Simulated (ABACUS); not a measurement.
Band-structure run, with input and output: FeAs$_{2}$ (part 1 of 2)

- system: FeAs$_{2}$ (6 atoms in the cell)
- method: Kohn-Sham DFT of a periodic cell, r2SCAN, SG15 ONCV 1.2 PBE, spin-polarised (ABACUS 3.10.1)

The structure derives from an entry of the Crystallography Open Database. It belongs to a series of runs on one base structure; here: bands on the converged density.

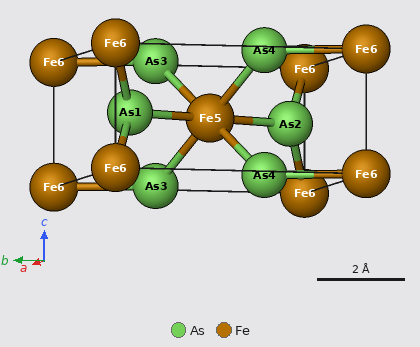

Figure 1. The input geometry (ball-and-stick view of the cell of the calculation, seen at an oblique angle; atoms are numbered from 1 in the order of the input). An atom can appear more than once, as a periodic image. Near neighbours in the periodic cell (some may lie outside the picture): As has 1 As at 2.49 Å and 3 Fe at 2.36 to 2.39 Å; Fe has 6 As at 2.36 to 2.39 Å.

Input file
```
INPUT_PARAMETERS
suffix              FeAs2
calculation         nscf
basis_type          pw
pseudo_dir          ./
symmetry            -1
dft_functional      MGGA_X_R2SCAN+MGGA_C_R2SCAN
ecutwfc             104.0
pseudo_rcut         7
nspin               2
nbands              41
ks_solver           dav
smearing_method     fd
smearing_sigma      0.00367493
scf_thr             1e-08
scf_nmax            100
mixing_type         broyden
mixing_beta         0.4
mixing_tau          1
init_chg            file
pw_diag_thr         1e-07
out_band            1
kpar                4
```

File STRU
```
ATOMIC_SPECIES
As 74.9216 As_ONCV_PBE-1.2.upf
Fe 55.8450 Fe_ONCV_PBE-1.2.upf

LATTICE_CONSTANT
1.8897261246

LATTICE_VECTORS
5.3012000000 0.0000000000 0.0000000000
0.0000000000 5.9858000000 0.0000000000
0.0000000000 0.0000000000 2.8822000000

ATOMIC_POSITIONS
Cartesian

As
0.0
4
1.7159984400 5.1621539200 1.4411000000 1 1 1 mag 0
3.5852015600 0.8236460800 1.4411000000 1 1 1 mag 0
4.3665984400 3.8165460800 0.0000000000 1 1 1 mag 0
0.9346015600 2.1692539200 0.0000000000 1 1 1 mag 0

Fe
0.0
2
2.6506000000 2.9929000000 1.4411000000 1 1 1 mag 3
0.0000000000 0.0000000000 0.0000000000 1 1 1 mag 3
```

File KPT
```
K_POINTS
16
Line
0.00000000 0.00000000 0.00000000 6 // G
0.00000000 0.00000000 0.50000000 6 // X
0.50000000 0.00000000 0.50000000 6 // S
0.50000000 0.00000000 0.00000000 6 // Y
0.00000000 0.00000000 0.00000000 6 // G
0.00000000 0.50000000 0.00000000 6 // Z
0.00000000 0.50000000 0.50000000 6 // U
0.50000000 0.50000000 0.50000000 6 // R
0.50000000 0.50000000 0.00000000 6 // T
0.00000000 0.50000000 0.00000000 1 // Z
0.50000000 0.00000000 0.00000000 6 // Y
0.50000000 0.50000000 0.00000000 1 // T
0.00000000 0.50000000 0.50000000 6 // U
0.00000000 0.00000000 0.50000000 1 // X
0.50000000 0.00000000 0.50000000 6 // S
0.50000000 0.50000000 0.50000000 1 // R
```

Command:
```bash
OMP_NUM_THREADS=1 mpirun -np 4 abacus > log
```

What the program printed
```
ABACUS v3.10.1

               Atomic-orbital Based Ab-initio Computation at UStc

 ------------------------------------------------------------------------------------

 READING GENERAL INFORMATION
                           global_out_dir = OUT.FeAs2/
                           global_in_card = INPUT
                               pseudo_dir = ./
                              orbital_dir =
                                    DSIZE = 4
                                    GSIZE = 1

 READING UNITCELL INFORMATION
                                    ntype = 2
                  lattice constant (Bohr) = 1.88973
              lattice constant (Angstrom) = 1

 READING ATOM TYPE 1
                               atom label = As
                      L=0, number of zeta = 1
                      L=1, number of zeta = 1
                      L=2, number of zeta = 1
             number of atom for this type = 4
               magnetization of element 1 = 0

 READING ATOM TYPE 2
                               atom label = Fe
                      L=0, number of zeta = 1
                      L=1, number of zeta = 1
                      L=2, number of zeta = 1
             number of atom for this type = 2
               magnetization of element 2 = 3

                        TOTAL ATOM NUMBER = 6
CARTESIAN COORDINATES ( UNIT =       1.889726124600 Bohr ).
    atom                   x                   y                   z     mag                  vx                  vy                  vz
tauc_As1            1.7159984400        5.1621539200        1.4411000000  0.0000        0.0000000000        0.0000000000        0.0000000000
tauc_As2            3.5852015600        0.8236460800        1.4411000000  0.0000        0.0000000000        0.0000000000        0.0000000000
tauc_As3            4.3665984400        3.8165460800        0.0000000000  0.0000        0.0000000000        0.0000000000        0.0000000000
tauc_As4            0.9346015600        2.1692539200        0.0000000000  0.0000        0.0000000000        0.0000000000        0.0000000000
tauc_Fe1            2.6506000000        2.9929000000        1.4411000000  3.0000        0.0000000000        0.0000000000        0.0000000000
tauc_Fe2            0.0000000000        0.0000000000        0.0000000000  3.0000        0.0000000000        0.0000000000        0.0000000000

                          Volume (Bohr^3) = 617.187
                             Volume (A^3) = 91.4576

 Lattice vectors: (Cartesian coordinate: in unit of a_0)
              +5.3012                  +0                  +0
                   +0             +5.9858                  +0
                   +0                  +0             +2.8822
 Reciprocal vectors: (Cartesian coordinate: in unit of 2 pi/a_0)
            +0.188637                  -0                  +0
                   -0           +0.167062                  -0
                   +0                  -0           +0.346957
 The esolver type has been set to : ksdft_pw

                PAO radial cut off (Bohr) = 7

 Read in pseudopotential file is As_ONCV_PBE-1.2.upf
                     pseudopotential type = NC
          exchange-correlation functional = PBE
                 nonlocal core correction = 0
                        valence electrons = 5
                                     lmax = 2
                           number of zeta = 0
                     number of projectors = 6
                           L of projector = 0
                           L of projector = 0
                           L of projector = 1
                           L of projector = 1
                           L of projector = 2
                           L of projector = 2
 XC functional updated to : MGGA_X_R2SCAN+MGGA_C_R2SCAN
          exchange-correlation functional = MGGA_X_R2SCAN+MGGA_C_R2SCAN
                PAO radial cut off (Bohr) = 7

 Read in pseudopotential file is Fe_ONCV_PBE-1.2.upf
                     pseudopotential type = NC
          exchange-correlation functional = PBE
                 nonlocal core correction = 0
                        valence electrons = 16
                                     lmax = 2
                           number of zeta = 0
                     number of projectors = 6
                           L of projector = 0
                           L of projector = 0
                           L of projector = 1
                           L of projector = 1
                           L of projector = 2
                           L of projector = 2
 XC functional updated to : MGGA_X_R2SCAN+MGGA_C_R2SCAN
          exchange-correlation functional = MGGA_X_R2SCAN+MGGA_C_R2SCAN
     initial pseudo atomic orbital number = 0
 The readin total magnetization is 6

 SETUP THE ELECTRONS NUMBER
            electron number of element As = 5
      total electron number of element As = 20
            electron number of element Fe = 16
      total electron number of element Fe = 32
            AUTOSET number of electrons:  = 52
                           occupied bands = 26
                                   NBANDS = 41
                                   NLOCAL = 54

%%%%%%%%%%%%%%%%%%%%%%%%%%%%%%%%%%%%%%%%%%%%%%%%%%%%%%%%%%%%%%%%%%%%%%%%%%%%%%%%%%%%%%%%%%%%%%%%%%%%%%%%%%
 Warning: the number of valence electrons in pseudopotential > 8 for Fe: [Ar] 3d6 4s2
 Pseudopotentials with additional electrons can yield (more) accurate outcomes, but may be less efficient.
 If you're confident that your chosen pseudopotential is appropriate, you can safely ignore this warning.
%%%%%%%%%%%%%%%%%%%%%%%%%%%%%%%%%%%%%%%%%%%%%%%%%%%%%%%%%%%%%%%%%%%%%%%%%%%%%%%%%%%%%%%%%%%%%%%%%%%%%%%%%%

 SETUP THE PLANE WAVE BASIS
 energy cutoff for charge/potential (unit:Ry) = 416
            fft grid for charge/potential = [ 72, 75, 36 ]
                        fft grid division = [ 1, 1, 1 ]
        big fft grid for charge/potential = [ 72, 75, 36 ]
                                     nbxx = 194400
                                     nrxx = 194400

 SETUP PLANE WAVES FOR CHARGE/POTENTIAL
                    number of plane waves = 88391
                         number of sticks = 3753

 PARALLEL PW FOR CHARGE/POTENTIAL
     PROC   COLUMNS(POT)             PW
        1           3753          88391
 --------------- sum -------------------
        1           3753          88391
                            number of |g| = 12019
                                  max |g| = 37.6202
                                  min |g| = 0

----------- Double Check Mixing Parameters Begin ------------
mixing_type: broyden
mixing_beta: 0.4
mixing_gg0: 1
mixing_gg0_min: 0.1
mixing_beta_mag: 1.6
mixing_gg0_mag: 0
mixing_ndim: 8
----------- Double Check Mixing Parameters End ------------

 SETUP K-POINTS
                                    nspin = 2
                                   nkstot = 76
K-POINTS DIRECT COORDINATES
 KPOINTS    DIRECT_X    DIRECT_Y    DIRECT_Z  WEIGHT
       1  0.00000000  0.00000000  0.00000000  1.0000
       2  0.00000000  0.00000000  0.08333333  1.0000
       3  0.00000000  0.00000000  0.16666667  1.0000
       4  0.00000000  0.00000000  0.25000000  1.0000
       5  0.00000000  0.00000000  0.33333333  1.0000
       6  0.00000000  0.00000000  0.41666667  1.0000
       7  0.00000000  0.00000000  0.50000000  1.0000
       8  0.08333333  0.00000000  0.50000000  1.0000
       9  0.16666667  0.00000000  0.50000000  1.0000
      10  0.25000000  0.00000000  0.50000000  1.0000
      11  0.33333333  0.00000000  0.50000000  1.0000
      12  0.41666667  0.00000000  0.50000000  1.0000
      13  0.50000000  0.00000000  0.50000000  1.0000
      14  0.50000000  0.00000000  0.41666667  1.0000
      15  0.50000000  0.00000000  0.33333333  1.0000
      16  0.50000000  0.00000000  0.25000000  1.0000
      17  0.50000000  0.00000000  0.16666667  1.0000
      18  0.50000000  0.00000000  0.08333333  1.0000
      19  0.50000000  0.00000000  0.00000000  1.0000
      20  0.41666667  0.00000000  0.00000000  1.0000
      21  0.33333333  0.00000000  0.00000000  1.0000
      22  0.25000000  0.00000000  0.00000000  1.0000
      23  0.16666667  0.00000000  0.00000000  1.0000
      24  0.08333333  0.00000000  0.00000000  1.0000
      25  0.00000000  0.00000000  0.00000000  1.0000
      26  0.00000000  0.08333333  0.00000000  1.0000
      27  0.00000000  0.16666667  0.00000000  1.0000
      28  0.00000000  0.25000000  0.00000000  1.0000
      29  0.00000000  0.33333333  0.00000000  1.0000
      30  0.00000000  0.41666667  0.00000000  1.0000
[... 46 further k points ...]

           k-point number in this process = 19
       minimum distributed K point number = 19
                             nks(nspin=2) = 38
                          nkstot(nspin=2) = 152

[... K-POINTS CARTESIAN COORDINATES: 38 rows ...]

[... K-POINTS DIRECT COORDINATES: 38 rows ...]

 SETUP PLANE WAVES FOR WAVE FUNCTIONS
     energy cutoff for wavefunc (unit:Ry) = 104
              fft grid for wave functions = [ 72, 75, 36 ]
                    number of plane waves = 13363
                         number of sticks = 1065

 PARALLEL PW FOR WAVE FUNCTIONS
     PROC   COLUMNS(POT)             PW
        1           1065          13363
 --------------- sum -------------------
        1           1065          13363

 SETUP NONLOCAL PSEUDOPOTENTIALS IN PLANE WAVE BASIS
 As non-local projectors:
 projector 1 L=0
 projector 2 L=0
 projector 3 L=1
 projector 4 L=1
 projector 5 L=2
 projector 6 L=2
 Fe non-local projectors:
 projector 1 L=0
 projector 2 L=0
 projector 3 L=1
 projector 4 L=1
 projector 5 L=2
 projector 6 L=2
      TOTAL NUMBER OF NONLOCAL PROJECTORS = 108

 Init Non-Local PseudoPotential table :
 Init Non-Local-Pseudopotential done.

                                     npwx = 11078

 -------------------------------------------
 NONSELF-CONSISTENT
 -------------------------------------------
                                 init_chg = file
 try to read charge from file
 Read in the charge density: OUT.FeAs2//FeAs2-CHARGE-DENSITY.restart
 try to read kinetic energy density from file
 Read in the kinetic energy density: OUT.FeAs2//FeAs2-TAU-DENSITY.restart

 PW ALGORITHM --------------- ION=   1  ELEC=   1--------------------------------

 k(1/152) Iter steps (avg)=18 threshold=1e-07

 k(2/152) Iter steps (avg)=19 threshold=1e-07
 k(3/152) Iter steps (avg)=17 threshold=1e-07
 k(4/152) Iter steps (avg)=15 threshold=1e-07

 k(5/152) Iter steps (avg)=15 threshold=1e-07
 k(6/152) Iter steps (avg)=16 threshold=1e-07
 k(7/152) Iter steps (avg)=15 threshold=1e-07

 k(8/152) Iter steps (avg)=19 threshold=1e-07
 k(9/152) Iter steps (avg)=20 threshold=1e-07
 k(10/152) Iter steps (avg)=19 threshold=1e-07
 k(11/152) Iter steps (avg)=21 threshold=1e-07
 k(12/152) Iter steps (avg)=21 threshold=1e-07
 k(13/152) Iter steps (avg)=17 threshold=1e-07
 k(14/152) Iter steps (avg)=17 threshold=1e-07
 k(15/152) Iter steps (avg)=19 threshold=1e-07
 k(16/152) Iter steps (avg)=22 threshold=1e-07
 k(17/152) Iter steps (avg)=19 threshold=1e-07
 k(18/152) Iter steps (avg)=15 threshold=1e-07
 k(19/152) Iter steps (avg)=16 threshold=1e-07
 k(20/152) Iter steps (avg)=20 threshold=1e-07
 k(21/152) Iter steps (avg)=18 threshold=1e-07
 k(22/152) Iter steps (avg)=17 threshold=1e-07
 k(23/152) Iter steps (avg)=15 threshold=1e-07
 k(24/152) Iter steps (avg)=16 threshold=1e-07
 k(25/152) Iter steps (avg)=16 threshold=1e-07
 k(26/152) Iter steps (avg)=16 threshold=1e-07
 k(27/152) Iter steps (avg)=20 threshold=1e-07
 k(28/152) Iter steps (avg)=16 threshold=1e-07
 k(29/152) Iter steps (avg)=19 threshold=1e-07
 k(30/152) Iter steps (avg)=19 threshold=1e-07
 k(31/152) Iter steps (avg)=21 threshold=1e-07
 k(32/152) Iter steps (avg)=17 threshold=1e-07
 k(33/152) Iter steps (avg)=22 threshold=1e-07
 k(34/152) Iter steps (avg)=20 threshold=1e-07
 k(35/152) Iter steps (avg)=21 threshold=1e-07
 k(36/152) Iter steps (avg)=19 threshold=1e-07
 k(37/152) Iter steps (avg)=16 threshold=1e-07
 k(38/152) Iter steps (avg)=15 threshold=1e-07
[... levels at 38 k points of this process ...]
```

Time and hardware: a run of the ABACUS calculation behind this (6 atoms in its input, one SCF iteration) took 4.7 min (wall time) on 4 MPI ranks of Intel Xeon Platinum 8559C (Emerald Rapids). The host was shared with other jobs, which can slow a run.
